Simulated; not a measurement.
Input of the run:

```
crystal:
  lattice:
    - [7.0014920817, 0.0, 0.0]
    - [-3.5007460408, 6.0634700071, 0.0]
    - [0.0, 0.0, 23.2791364132]
  atoms:
    - { symbol: Hg, position: [0.3333333333, 0.6666666667, 0.3248849861] }
    - { symbol: Na, position: [0.8303785771, 0.1696214229, 0.3197775632] }
    - { symbol: Na, position: [0.8303785771, 0.6607571542, 0.3197775632] }
    - { symbol: Na, position: [0.3392428458, 0.1696214229, 0.3197775632] }
    - { symbol: Hg, position: [0.6666666667, 0.3333333333, 0.4393255961] }
    - { symbol: Na, position: [0.1728222443, 0.8271777557, 0.4410816953] }
    - { symbol: Na, position: [0.1728222443, 0.3456444885, 0.4410816953] }
    - { symbol: Na, position: [0.6543555115, 0.8271777557, 0.4410816953] }
    - { symbol: Hg, position: [0.3333333333, 0.6666666667, 0.5606744027] }
    - { symbol: Na, position: [0.8271777551, 0.1728222449, 0.5589183039] }
    - { symbol: Na, position: [0.8271777551, 0.6543555102, 0.5589183039] }
    - { symbol: Na, position: [0.3456444898, 0.1728222449, 0.5589183039] }
    - { symbol: Hg, position: [0.6666666667, 0.3333333333, 0.6751150163] }
    - { symbol: Na, position: [0.1696214223, 0.8303785777, 0.6802224372] }
    - { symbol: Na, position: [0.1696214223, 0.3392428445, 0.6802224372] }
    - { symbol: Na, position: [0.6607571555, 0.8303785777, 0.6802224372] }
basis:
  ecutwfc: 420
kpoints:
  mp_grid: { grid: [6, 6, 1] }
  band_path:
    path:
      - [0.5, 0, 0]
      - [0, 0, 0]
      - [0.3333333333333, 0.3333333333333, 0]
      - [0.5, 0, 0]
    npoints: 12
hamiltonian:
  xc: pbe
scf:
  occupations: { method: gaussian, width: 0.1 }
  n_extra_bands: 76
output:
  forces: true
  eigenvalues: true
  populations: true
  fatbands: true
  write_density: true
  write_potential: true
  elf: true
  volumetric_format: npy
magnetization:
  noncollinear: true
  spin_orbit: true
efield:
  axis: 3
  dipole_correction: true
  ramp_width: 0.04
```

Run as:
```bash
dft run input.yaml --threads 4 --pin off --max-ram 10240MiB --backend cpu --events-out ev --progress --plain --runs-dir out
```

What does the potential across the slab give for the work function?

The work function is 3.01 eV, the same on both faces. The two vacuum levels agree, so the slab has no net dipole along its normal. The outermost atoms are 8.4 Å apart, which leaves 14.9 Å of vacuum in a cell 23.3 Å high.

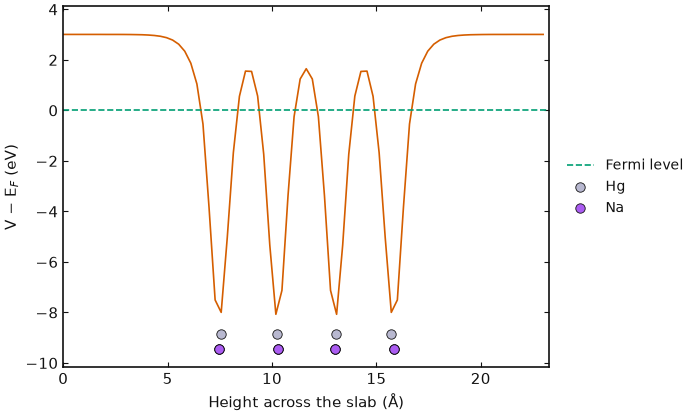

Plane-averaged electrostatic potential energy of an electron across the slab; circles at the bottom mark the heights of the atoms.

The PBE single point with spin-orbit coupling behind this (16 atoms in its input) took 42 min of wall time on 4 threads of Arm Neoverse V1, with a peak memory of 9.3 GiB. The host was shared, and the program was a development build.
